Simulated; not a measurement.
# Cost against accuracy in the optics of Nb2CS2 (model structure), part 2 of 2

Settings are changed, step by step, from a base run on Nb2CS2 (model structure). The cell was made here by substitution or stacking, whether or not such a phase is known.

DFT, PBE, plane-wave PAW, default files, scalar-relativistic, independent-particle optical response without local fields.

So far. Step 4 (Line width, 0.03 eV): The strongest peak goes from 3.82 to 3.80 eV, at about the same cost. Step 5 (Coarser mesh, 9×9×1): The strongest peak stays at 3.82 eV, in 64 % of the base run's time.

## Step 7: Uniaxial strain, x -2.0 %

How does the response follow a deformation of the cell?

The input, input.yaml:

```yaml
crystal:
  lattice:
    - [3.2160697724, -2.9e-09, 0.0]
    - [1.6080348887, 2.8420388998, 0.0]
    - [0.0, 0.0, 20.66]
  atoms:
    - { symbol: Nb, position: [0.6666666667, 0.6666666667, 0.55760784] }
    - { symbol: Nb, position: [0.3333333333, 0.3333333333, 0.44239216] }
    - { symbol: S, position: [0.6666666667, 0.6666666667, 0.3629756697] }
    - { symbol: S, position: [0.3333333333, 0.3333333333, 0.6370243303] }
    - { symbol: C, position: [0.0, 0.0, 0.5] }
kpoints:
  mp_grid: { grid: [12, 12, 1] }
scf:
  occupations: { method: fermi_dirac, width: 0.05 }
hamiltonian:
  xc: pbe
  pseudopotentials: { kind: paw }
output:
  optics:
    e_range: [0, 10]
    de: 0.05
    sigma: 0.1
    drude_damping: 0.03
    nscf_kmesh: { grid: [18, 18, 1] }
    bands: { spectra_wanted_up_to: 10 }
```

On the command line:

```bash
$ dft run input.yaml --threads 4 --pin off --max-ram 8192MiB --backend cpu --events-out ev --progress --plain --runs-dir out
```

Numbers of over 12 decimals in the logs are rounded to 6 here.

Output:

```text
[...]
Crystal: 5 atoms, lattice volume = 188.836 Å³
Basis set: ecut = 420 eV, 3765 PW (Γ)
Bands: 26, of which v1, the nominal top of the filled ones, is band 21 counted from 1 (20 counted from 0)
[...]
k-points: 43 of 144
[...]
SCF 1 converged in 9 iterations: F = -11164.146012 eV  dr2 = 1.02e-12
[...]
SCF converged after 9 iterations
Free energy (F): -11164.146012 eV
[...]
Fermi energy:    2.003417 eV
[...]
(head of the table of spectra)
# intraband_term = drude
# n_periodic_directions = 2
[...]
# eps1_interband_at_0_completed(xx yy zz) = 38.443753 48.078158 6.996819
# k_sum = mesh_cells
# eps2_relative_error = 0.0011
# drude_weight_relative_error = 0.0023
# eps1_interband_at_0_relative_error = 0.0130
# f_sum_interband_n_eff(xx yy zz) = 30.615381 30.499937 31.617171
# f_sum_interband_n_eff_momentum_only(xx yy zz) = 32.345532 32.223070 33.403793
# fermi_ev = 1.970158
# fermi_mp_grid = 18 18 1
# fermi_mp_shift = 0 0 0
# occupation_method = fermi_dirac
# smearing_width_ev = 5e-2
# drude_damping_ev = 3e-2
[...]
# drude_plasma_energy_ev(xx yy zz) = 2.860706 2.940567 0.000000
# f_sum_intraband_n_eff(xx yy zz) = 1.120773 1.184222 0.000000
# f_sum_n_eff(xx yy zz) = 31.736153 31.684160 31.617171 of n_electrons = 42.000000
```

Wall time 34 s (4 threads of Intel Xeon Platinum 8559C (Emerald Rapids), shared host); peak memory 2 GiB; 2.2 min of CPU time.

This step gave:

```
strongest absorbance peak                           : 4.647 eV
peak absorbance                                     : 23.17 %
bands summed                                        : 52
spectra valid up to                                 : 13.64 eV
program's estimate of the k-sum error in Im epsilon : 0.11 %
electrons in the f-sum                              : 31.74
```

The atoms keep their fractional positions in the strained cell; they aren't relaxed.

The strongest peak, at 3.82 eV before, now lies at 4.65 eV (another peak of like height takes the lead), at 1.8 times the base run's time.

## Step 8: Spin-orbit coupling

Does spin-orbit coupling matter here? It needs spinor wave functions, so it costs several times more.

This step: DFT, PBE, plane-wave PAW, default files, with spin-orbit coupling, independent-particle optical response without local fields.

input.yaml: that of step 7 with these lines changed.

```diff
@@ -2,4 +2,4 @@
   lattice:
-    - [3.2160697724, -2.9e-09, 0.0]
-    - [1.6080348887, 2.8420388998, 0.0]
+    - [3.2817038494, -2.9e-09, 0.0]
+    - [1.6408519272, 2.8420388998, 0.0]
     - [0.0, 0.0, 20.66]
@@ -17,3 +17,6 @@
   xc: pbe
-  pseudopotentials: { kind: paw }
+  pseudopotentials: { kind: paw_fr }
+magnetization:
+  noncollinear: true
+  spin_orbit: true
 output:
```

Output:

```text
[...]
Crystal: 5 atoms, lattice volume = 192.690 Å³
Basis set: ecut = 420 eV, 3837 PW (Γ)
Bands: 52, of which v1, the nominal top of the filled ones, is band 42 counted from 1 (41 counted from 0)
[...]
k-points: 19 of 144
[...]
SCF 1 converged in 12 iterations: F = -11166.191563 eV  dr2 = 6.16e-13
[...]
SCF converged after 12 iterations
Magnetization: |M| = 0.0000 μB,  M = (+0.0000, +0.0000, +0.0000) μB
[...]
Free energy (F): -11166.191563 eV
[...]
Fermi energy:    1.837748 eV
[...]
(head of the table of spectra)
# intraband_term = drude
# n_periodic_directions = 2
[...]
# eps1_interband_at_0_completed(xx yy zz) = 52.724115 52.724115 6.925745
# k_sum = mesh_cells
# eps2_relative_error = 0.0011
# drude_weight_relative_error = 0.0013
# eps1_interband_at_0_relative_error = 0.0049
# f_sum_interband_n_eff(xx yy zz) = 30.501451 30.501451 31.533087
# f_sum_interband_n_eff_momentum_only(xx yy zz) = 32.217152 32.217152 33.323067
# fermi_ev = 1.802741
# fermi_mp_grid = 18 18 1
# fermi_mp_shift = 0 0 0
# occupation_method = fermi_dirac
# smearing_width_ev = 5e-2
# drude_damping_ev = 3e-2
[...]
# drude_plasma_energy_ev(xx yy zz) = 2.862429 2.862429 0.000000
# f_sum_intraband_n_eff(xx yy zz) = 1.145024 1.145024 0.000000
# f_sum_n_eff(xx yy zz) = 31.646475 31.646475 31.533087 of n_electrons = 42.000000
```

Wall time 3.2 min (4 threads); peak memory 2.3 GiB; 10 min of CPU time.

Numbers from this step:

```
strongest absorbance peak : 3.822 eV
peak absorbance           : 23.77 %
bands summed              : 104
spectra valid up to       : 13.61 eV
electrons in the f-sum    : 31.65
```

The absorbance of the free sheet has structure finer than the step of the table below, so its rows give means over 0.5 eV, whole bins alone (the curve runs from 0.3 to 10 eV). Peaks (eV: height): base run 0.65: 12.5, 3.80: 23.8, 4.50: 23.2, 5.80: 19.6, 6.85: 20.6, 7.40: 18.8, 9.25: 17.7; spin-orbit coupling 0.65: 12.5, 3.80: 23.6, 4.50: 23.2, 5.80: 19.4, 6.90: 20.5, 7.40: 18.9, 9.25: 17.6.

The runs together. The absorbance of the free sheet by photon energy; means over each step:

```csv
photon energy (eV),base run (%),spin-orbit coupling (%)
1.0,5.93,5.88
1.5,3.20,3.23
2.0,5.35,5.36
2.5,8.94,8.93
3.0,9.75,9.77
3.5,13.9,13.9
4.0,21.8,21.7
4.5,22.1,22.1
5.0,19.0,19.0
5.5,17.1,17.0
6.0,15.1,15.2
6.5,15.6,15.6
7.0,18.2,18.1
7.5,17.7,17.7
8.0,13.2,13.3
8.5,14.0,14.0
9.0,16.2,16.2
9.5,16.2,16.2
```

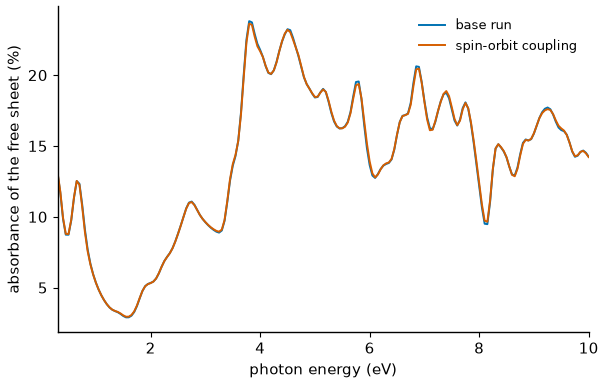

Absorbance of the free sheet, plotted against photon energy.

The strongest peak stays at 3.82 eV, at 10 times the base run's time.

## Step 9: Cost and result

Missteps, static runs and runs along another axis are left out of this table.

Times are for 4 threads of Intel Xeon Platinum 8559C (Emerald Rapids), shared host. The runs compared:

| no. | run | strongest absorbance peak (eV) | time | memory (GiB) |
| --- | --- | --- | --- | --- |
| 1 | spectrum | 3.822 | 19 s | 1.6 |
| 2 | line width, 0.03 eV | 3.800 | 21 s | 1.5 |
| 3 | coarser mesh, 9×9×1 | 3.822 | 12 s | 1.2 |
| 4 | uniaxial strain, x -2.0 % | 4.647 | 34 s | 2.0 |
| 5 | spin-orbit coupling | 3.822 | 3.2 min | 2.3 |

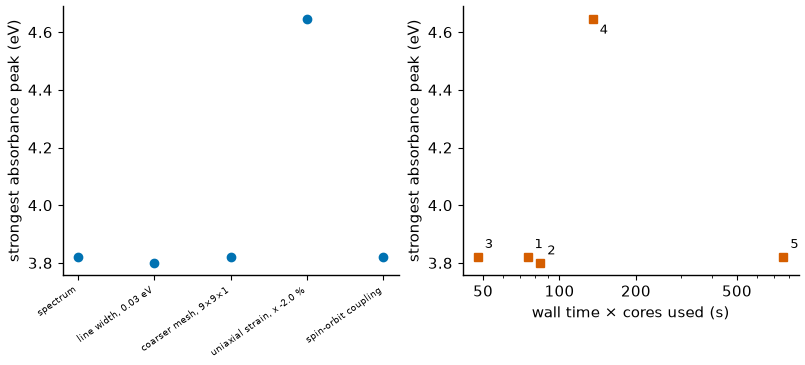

The series as plots; the last panel sets the first result against cost, with the runs numbered as in the table.

## Step 10: Outcome

* strongest absorbance peak: 3.82 eV
* peak absorbance: 23.9 %

In the base run the highest peak of the absorbance, the carriers’ rise at the lowest energies apart, is 23.9 % of normally incident light, at 3.82 eV (E ∥ x, up to 10 eV). The carriers' damping of 0.03 eV is typed, not computed; it shapes the response at the lowest energies. The run has no spin polarisation; magnetic order or correlation, untested here, could change the spectrum. In the base run the cell is 20.7 Å high, and the in-plane polarisability is (ε − 1) times that height over 4π; a run in another cell uses its own height. The Fermi-Dirac width of 0.05 eV acts as an electron temperature of 580 K in the carriers' term.

[Logs are printed without paths, hosts, clocks, repeated set-up lines and the standing remarks that a program may print on its own settings, such as how far it seeks lower states.]

[Hosts, paths, dates, database ids (printed as entryN), source tags and the programs' standing remarks are cut or masked in the printed files.]
